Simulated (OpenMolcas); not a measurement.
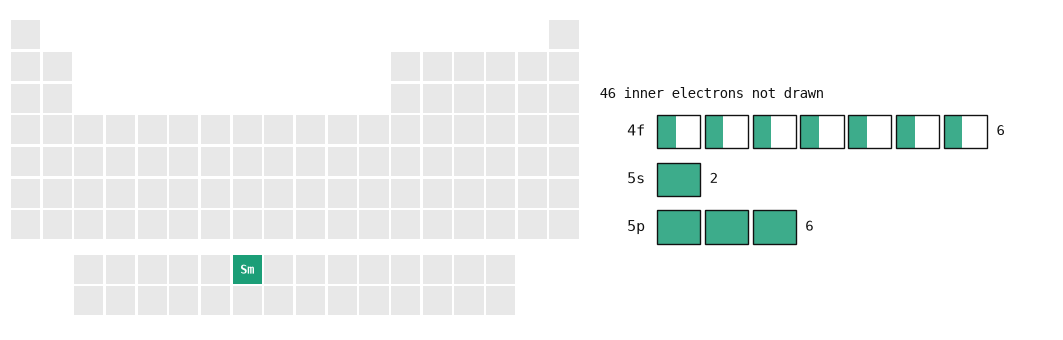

Left, the place of samarium in the periodic table; right, the outer shells of the leading configuration of the lowest level: a box for each of the 2l + 1 orbitals, shaded by the share of the shell that is filled, with the electron count at the right.

**Sm²⁺: multiconfigurational calculation (part 1 of 2)**

System: Sm²⁺, among 6 point charges of −0.5 e at 2.7 Å, trigonal antiprism (D3d), axial distortion 1.17, whose field is part of the energies.
Method: state-averaged CASSCF, active space 6 electrons in the shell 4f, basis ANO-RCC-VDZP, DKH2 scalar Hamiltonian, spin-orbit coupling by RASSI with atomic mean-field integrals (OpenMolcas).

## The input
```
&GATEWAY
Coord
1

Sm 0.0 0.0 0.0
Basis=ANO-RCC-VDZP
Group=XYZ
NoMove
AngMom=0.0 0.0 0.0
AMFI
XField
3 Angstrom 0
0.000000 2.427583 1.181879 -0.500000
2.102349 -1.213792 1.181879 -0.500000
2.102349 1.213792 -1.181879 -0.500000
&SEWARD
&RASSCF
FileOrb=start.orb
Symmetry=1
Spin=7
nActEl=6 0 0
Inactive=15 12
Ras2=0 7
CIRoot=7 7 1
SDav=7
CIMx=300
Iter=120 100
PrWF=0.3
OrbListing=Nothing
MaxOrb=0
>>> COPY $Project.JobIph JOB001
&RASSCF
FileOrb=start.orb
Symmetry=1
Spin=5
nActEl=6 0 0
Inactive=15 12
Ras2=0 7
CIRoot=140 140 1
SDav=140
CIMx=300
Iter=120 100
PrWF=0.3
OrbListing=Nothing
MaxOrb=0
CIOnly
>>> COPY $Project.JobIph JOB002
&RASSCF
FileOrb=start.orb
Symmetry=1
Spin=3
nActEl=6 0 0
Inactive=15 12
Ras2=0 7
CIRoot=162 162 1
SDav=588
CIMx=300
Iter=120 100
PrWF=0.3
OrbListing=Nothing
MaxOrb=0
CIOnly
>>> COPY $Project.JobIph JOB003
&RASSCF
FileOrb=start.orb
Symmetry=1
Spin=1
nActEl=6 0 0
Inactive=15 12
Ras2=0 7
CIRoot=162 162 1
SDav=490
CIMx=300
Iter=120 100
PrWF=0.3
OrbListing=Nothing
MaxOrb=0
CIOnly
>>> COPY $Project.JobIph JOB004
&RASSI
NrOfJobIphs=3 7 86 77
1 2 3 4 5 6 7
1 2 3 4 5 6 7 8 9 10 11 12 13 14 15 16 17 18 19 20 21 22 23 24 25 26 27
28 29 30 31 32 33 34 35 36 37 38 39 40 41 42 43 44 45 46 47 48 49 50 51
52 53 54 55 56 57 58 59 60 61 62 63 64 65 66 67 68 69 70 71 72 73 74 75
76 77 78 79 80 81 82 83 84 85 86
1 2 3 4 5 6 7 8 9 10 11 12 13 14 15 16 17 18 19 20 21 22 23 24 25 26 27
28 29 30 31 32 33 34 35 36 37 38 39 40 41 42 43 44 45 46 47 48 49 50 51
52 53 54 55 56 57 58 59 60 61 62 63 64 65 66 67 68 69 70 71 72 73 74 75
76 77
IphNames
JOB001
JOB002
JOB003
EJob
SpinOrbit
DIPRint=1.0
SOCoupling=1000.0
Subsets=2
Property=9
'ANGMOM' 1 'ANGMOM' 2 'ANGMOM' 3 'MLTPL  1' 1 'MLTPL  1' 2 'MLTPL  1' 3
'AMFI' 1 'AMFI' 2 'AMFI' 3
SOProperty=3
'ANGMOM' 1 'ANGMOM' 2 'ANGMOM' 3
```

The file start.orb holds starting orbitals from an earlier step. A driver script formed the levels outside the program, from RASSI's spin-orbit matrix and the active-space energies, averaged over the components of each term or state.

Hardware: 1 CPU thread, shared host.

Run as:
```bash
OMP_NUM_THREADS=1 MOLCAS_MEM=2252 MOLCAS_PROJECT=a pymolcas a.inp > a.log  # once for each step of the input, in one work folder
```

## The program's output (extracts)
```
--- SEWARD ---
Basis set label: SM.ANO-RCC...7S6P4D2F1G.

      Electronic valence basis set:
      ------------------
      Associated Effective Charge  62.000000 au
      Associated Actual Charge     62.000000 au
      Nuclear Model: Point charge

      Shell  nPrim  nBasis  Cartesian Spherical Contaminant
         s      25       7        X
         p      22       6        X
         d      15       4                 X
         f      11       2                 X
         g       4       1                 X
                  Relativistic Douglas-Kroll-Hess integrals:
                    - DKH order of Hamiltonian: 2
                    - DKH order of Properties : 0
                  Atomic mean-field integrals
--- RASSCF ---
Wave function specifications:
      -----------------------------

      Number of closed shell electrons          54
      Number of electrons in active shells       6
      Max number of holes in RAS1 space          0
      Max nr of electrons in RAS3 space          0
      Number of inactive orbitals               27
      Number of active orbitals                  7
      Number of secondary orbitals              34
      Spin quantum number                      3.0
      State symmetry                             1
Orbital specifications:
      -----------------------

      Symmetry species                           1   2
                                                ag  au
      Frozen orbitals                            0   0
      Inactive orbitals                         15  12
      Active orbitals                            0   7
      RAS1 orbitals                              0   0
      RAS2 orbitals                              0   7
      RAS3 orbitals                              0   0
      Secondary orbitals                        21  13
      Deleted orbitals                           0   0
      Number of basis functions                 36  32
      Number of CSFs                             7
      Number of root(s) required                 7
      Iter CI   SX   CI       RASSCF       Energy    max ROT     max BLB   max BLB  Level Ln srch  Step   QN
          iter iter root      energy       change     param      element    value   shift minimum  type update
 Nr of preliminary CI iterations:   1
      Total energies have been shifted. Add               -10000.00 au
        1   1    9    0  -419.04844002    0.00E+00  -2.57E-02   12  25 2  6.11E-02*  0.52   0.00    SX    NO
        2   1    8    0  -419.05288985   -4.45E-03* -1.64E-02    9  25 2  3.89E-02*  0.42   0.00    SX    NO
        3   1    8    0  -419.05437512   -1.49E-03* -1.20E-02   10  23 1  2.62E-02*  0.49   0.00    SX    NO
        4   1    8    0  -419.05517032   -7.95E-04* -8.22E-03   12  25 1 -1.87E-02*  0.44   0.00    SX    NO
        5   1    8    0  -419.05551943   -3.49E-04* -3.37E-03   10  23 1  1.31E-02*  0.48   0.58    LS   YES
        6   1    6    0  -419.05588525   -3.66E-04*  2.57E-04   11  21 2  8.14E-04*  0.46   1.02    QN   YES
        7   1    5    0  -419.05588645   -1.20E-06*  1.24E-04   11  21 2  3.77E-04*  0.46   1.48    LS   YES
        8   1    6    0  -419.05588659   -1.42E-07*  5.20E-05   11  21 2  1.67E-04*  0.46   1.00    QN   YES
        9   1    4    0  -419.05588664   -4.45E-08* -7.32E-06   11  21 2  2.09E-05   0.46   1.11    QN   YES
       10   1    3    0  -419.05588664   -6.38E-10  -1.13E-06   12  22 2 -3.70E-06   0.46   1.08    QN   YES
      Convergence after 10 iterations
       11   1    3    0  -419.05588664   -4.18E-11  -1.13E-06   12  22 2 -1.60E-06   0.46   1.08    QN   YES
      Natural orbitals and occupation numbers for root  1
      sym 2:  -0.000000   1.000000   1.000000   1.000000   1.000000   1.000000   1.000000
      Natural orbitals and occupation numbers for root  2
      sym 2:   1.000000   1.000000   1.000000   1.000000   1.000000   1.000000   0.000000
      Natural orbitals and occupation numbers for root  3
      sym 2:   1.000000   1.000000   1.000000   1.000000   1.000000   0.000000   1.000000
::    RASSCF root number  1 Total energy: -10419.05713037
::    RASSCF root number  2 Total energy: -10419.05698103
::    RASSCF root number  3 Total energy: -10419.05599927
::    RASSCF root number  4 Total energy: -10419.05599926
::    RASSCF root number  5 Total energy: -10419.05512869
::    RASSCF root number  6 Total energy: -10419.05512869
::    RASSCF root number  7 Total energy: -10419.05483917
--- RASSCF ---
Wave function specifications:
      -----------------------------

      Number of closed shell electrons          54
      Number of electrons in active shells       6
      Max number of holes in RAS1 space          0
      Max nr of electrons in RAS3 space          0
      Number of inactive orbitals               27
      Number of active orbitals                  7
      Number of secondary orbitals              34
      Spin quantum number                      2.0
      State symmetry                             1
Orbital specifications:
      -----------------------

      Symmetry species                           1   2
                                                ag  au
      Frozen orbitals                            0   0
      Inactive orbitals                         15  12
      Active orbitals                            0   7
      RAS1 orbitals                              0   0
      RAS2 orbitals                              0   7
      RAS3 orbitals                              0   0
      Secondary orbitals                        21  13
      Deleted orbitals                           0   0
      Number of basis functions                 36  32
      Number of CSFs                           140
      Number of root(s) required               140
      Iter CI   SX   CI       RASSCF       Energy    max ROT     max BLB   max BLB  Level Ln srch  Step   QN
          iter iter root      energy       change     param      element    value   shift minimum  type update
 Nr of preliminary CI iterations:   1
        1   1    0    0-10418.85565094    0.00E+00   0.00E+00   18  31 2 -1.75E-02*  0.00   0.00    SX    NO
      Natural orbitals and occupation numbers for root  1
      sym 2:   0.770272   0.886912   0.909827   0.924213   0.908739   0.820275   0.779763
      Natural orbitals and occupation numbers for root  2
      sym 2:   0.771286   0.820847   0.903804   0.924988   0.914490   0.885786   0.778800
      Natural orbitals and occupation numbers for root  3
      sym 2:   0.932355   0.863819   0.793525   0.774013   0.820166   0.881761   0.934362
::    RASSCF root number  1 Total energy: -10418.95741010
::    RASSCF root number  2 Total energy: -10418.95741010
::    RASSCF root number  3 Total energy: -10418.95709250
::    RASSCF root number  4 Total energy: -10418.95709250
::    RASSCF root number  5 Total energy: -10418.95705513
::    RASSCF root number  6 Total energy: -10418.94310377
::    RASSCF root number  7 Total energy: -10418.94308685
::    RASSCF root number  8 Total energy: -10418.94308685
::    RASSCF root number  9 Total energy: -10418.94303715
::    RASSCF root number 10 Total energy: -10418.94303715
::    RASSCF root number 11 Total energy: -10418.94299231
::    RASSCF root number 12 Total energy: -10418.94279312
::    RASSCF root number 13 Total energy: -10418.94274670
::    RASSCF root number 14 Total energy: -10418.94274670
::    RASSCF root number 15 Total energy: -10418.94268687
::    RASSCF root number 16 Total energy: -10418.94268687
::    RASSCF root number 17 Total energy: -10418.94242439
::    RASSCF root number 18 Total energy: -10418.94241800
::    RASSCF root number 19 Total energy: -10418.94241800
::    RASSCF root number 20 Total energy: -10418.94239927
::    RASSCF root number 21 Total energy: -10418.94237480
::    RASSCF root number 22 Total energy: -10418.94237480
::    RASSCF root number 23 Total energy: -10418.93816461
::    RASSCF root number 24 Total energy: -10418.93816461
::    RASSCF root number 25 Total energy: -10418.93782254
::    RASSCF root number 26 Total energy: -10418.93780992
::    RASSCF root number 27 Total energy: -10418.93751011
::    RASSCF root number 28 Total energy: -10418.93751011
::    RASSCF root number 29 Total energy: -10418.93723240
::    RASSCF root number 30 Total energy: -10418.93723240
--- RASSCF ---
Wave function specifications:
      -----------------------------

      Number of closed shell electrons          54
      Number of electrons in active shells       6
      Max number of holes in RAS1 space          0
      Max nr of electrons in RAS3 space          0
      Number of inactive orbitals               27
      Number of active orbitals                  7
      Number of secondary orbitals              34
      Spin quantum number                      1.0
      State symmetry                             1
Orbital specifications:
      -----------------------

      Symmetry species                           1   2
                                                ag  au
      Frozen orbitals                            0   0
      Inactive orbitals                         15  12
      Active orbitals                            0   7
      RAS1 orbitals                              0   0
      RAS2 orbitals                              0   7
      RAS3 orbitals                              0   0
      Secondary orbitals                        21  13
      Deleted orbitals                           0   0
      Number of basis functions                 36  32
      Number of CSFs                           588
      Number of root(s) required               162
      Iter CI   SX   CI       RASSCF       Energy    max ROT     max BLB   max BLB  Level Ln srch  Step   QN
          iter iter root      energy       change     param      element    value   shift minimum  type update
 Nr of preliminary CI iterations:   1
        1   1    0    0-10418.84935875    0.00E+00   0.00E+00   18  31 2 -1.85E-02*  0.00   0.00    SX    NO
      Natural orbitals and occupation numbers for root  1
      sym 2:   0.858676   0.852529   0.864749   0.844677   0.864749   0.852529   0.862090
      Natural orbitals and occupation numbers for root  2
      sym 2:   0.837142   0.854976   0.871961   0.865257   0.865001   0.852843   0.852820
      Natural orbitals and occupation numbers for root  3
      sym 2:   0.837061   0.854994   0.866411   0.863536   0.871981   0.852834   0.853183
::    RASSCF root number  1 Total energy: -10418.87377103
::    RASSCF root number  2 Total energy: -10418.87374805
::    RASSCF root number  3 Total energy: -10418.87374805
::    RASSCF root number  4 Total energy: -10418.86902537
::    RASSCF root number  5 Total energy: -10418.86901227
::    RASSCF root number  6 Total energy: -10418.86901227
::    RASSCF root number  7 Total energy: -10418.86897577
::    RASSCF root number  8 Total energy: -10418.86897577
::    RASSCF root number  9 Total energy: -10418.86894039
::    RASSCF root number 10 Total energy: -10418.86886586
::    RASSCF root number 11 Total energy: -10418.86881103
::    RASSCF root number 12 Total energy: -10418.86881103
::    RASSCF root number 13 Total energy: -10418.86871523
::    RASSCF root number 14 Total energy: -10418.86871523
::    RASSCF root number 15 Total energy: -10418.86860126
::    RASSCF root number 16 Total energy: -10418.86860092
::    RASSCF root number 17 Total energy: -10418.86847039
::    RASSCF root number 18 Total energy: -10418.86847039
::    RASSCF root number 19 Total energy: -10418.86832142
::    RASSCF root number 20 Total energy: -10418.86832142
::    RASSCF root number 21 Total energy: -10418.86814436
::    RASSCF root number 22 Total energy: -10418.86814434
::    RASSCF root number 23 Total energy: -10418.86791010
::    RASSCF root number 24 Total energy: -10418.86791010
::    RASSCF root number 25 Total energy: -10418.86756397
::    RASSCF root number 26 Total energy: -10418.86756397
::    RASSCF root number 27 Total energy: -10418.86488897
::    RASSCF root number 28 Total energy: -10418.86487350
::    RASSCF root number 29 Total energy: -10418.86487350
::    RASSCF root number 30 Total energy: -10418.86483067
--- RASSCF ---
Wave function specifications:
      -----------------------------

      Number of closed shell electrons          54
      Number of electrons in active shells       6
      Max number of holes in RAS1 space          0
      Max nr of electrons in RAS3 space          0
      Number of inactive orbitals               27
      Number of active orbitals                  7
      Number of secondary orbitals              34
      Spin quantum number                      0.0
      State symmetry                             1
Orbital specifications:
      -----------------------

      Symmetry species                           1   2
                                                ag  au
      Frozen orbitals                            0   0
      Inactive orbitals                         15  12
      Active orbitals                            0   7
      RAS1 orbitals                              0   0
      RAS2 orbitals                              0   7
      RAS3 orbitals                              0   0
      Secondary orbitals                        21  13
      Deleted orbitals                           0   0
      Number of basis functions                 36  32
      Number of CSFs                           490
      Number of root(s) required               162
      Iter CI   SX   CI       RASSCF       Energy    max ROT     max BLB   max BLB  Level Ln srch  Step   QN
          iter iter root      energy       change     param      element    value   shift minimum  type update
 Nr of preliminary CI iterations:   1
        1   1    0    0-10418.80219748    0.00E+00   0.00E+00   18  31 2 -2.27E-02*  0.00   0.00    SX    NO
      Natural orbitals and occupation numbers for root  1
      sym 2:   0.843776   0.854359   0.864484   0.858474   0.864484   0.854359   0.860064
      Natural orbitals and occupation numbers for root  2
      sym 2:   0.446829   1.053436   1.053434   1.105414   0.766169   0.766149   0.808569
      Natural orbitals and occupation numbers for root  3
      sym 2:   0.285845   0.970396   0.801960   1.112851   1.054587   0.983029   0.791332
::    RASSCF root number  1 Total energy: -10418.83600860
::    RASSCF root number  2 Total energy: -10418.83245073
::    RASSCF root number  3 Total energy: -10418.83244428
::    RASSCF root number  4 Total energy: -10418.83244428
::    RASSCF root number  5 Total energy: -10418.83242864
::    RASSCF root number  6 Total energy: -10418.83242864
::    RASSCF root number  7 Total energy: -10418.83241863
::    RASSCF root number  8 Total energy: -10418.83224028
::    RASSCF root number  9 Total energy: -10418.83221091
::    RASSCF root number 10 Total energy: -10418.83221091
::    RASSCF root number 11 Total energy: -10418.83213747
::    RASSCF root number 12 Total energy: -10418.83213747
::    RASSCF root number 13 Total energy: -10418.83204333
::    RASSCF root number 14 Total energy: -10418.83202316
::    RASSCF root number 15 Total energy: -10418.83189994
::    RASSCF root number 16 Total energy: -10418.83189994
::    RASSCF root number 17 Total energy: -10418.83173373
::    RASSCF root number 18 Total energy: -10418.83173373
::    RASSCF root number 19 Total energy: -10418.83153120
::    RASSCF root number 20 Total energy: -10418.83153111
::    RASSCF root number 21 Total energy: -10418.83129746
::    RASSCF root number 22 Total energy: -10418.83129746
::    RASSCF root number 23 Total energy: -10418.83105064
::    RASSCF root number 24 Total energy: -10418.83105064
::    RASSCF root number 25 Total energy: -10418.83083195
::    RASSCF root number 26 Total energy: -10418.83083195
::    RASSCF root number 27 Total energy: -10418.82687317
::    RASSCF root number 28 Total energy: -10418.82685432
::    RASSCF root number 29 Total energy: -10418.82685432
::    RASSCF root number 30 Total energy: -10418.82680191
```

(Continued in part 2.) Outcome of the run: converged.

The OpenMolcas run behind this took 89 s (wall time) on one thread (processor not recorded).
